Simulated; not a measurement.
# Ge: which phonons feel the volume

Germanium (Ge), cubic, space group Fd3̄m (No. 227), with a = 5.676 Å. Phonons computed with PBEsol by linear response on a 4 × 4 × 4 mesh of wavevectors.

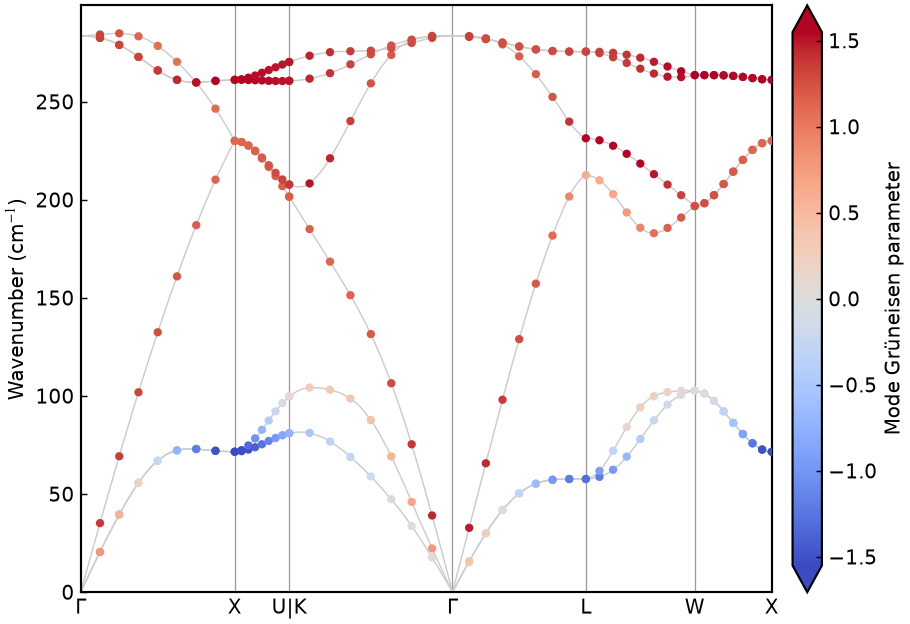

The Grüneisen parameter of a mode, −d ln ω / d ln V, tells how its frequency responds to a change of volume; here it comes from phonons at 98.5 and 101.5 % of the volume. Apart from Γ itself it runs on this path from −1.61 (at X, 71.6 cm⁻¹) to 1.72 (at L, 231 cm⁻¹). 23 % of the points are negative: these modes stiffen as the crystal expands, and where they dominate, at low temperature, they can make it contract on heating.

Measured cost: 3 min on 8 threads of Arm Neoverse V2, shared host (DFPT phonons, PBEsol, Ge, 2 atoms, k-mesh 16×16×16, cutoff 420 eV, q-mesh 4×4×4).
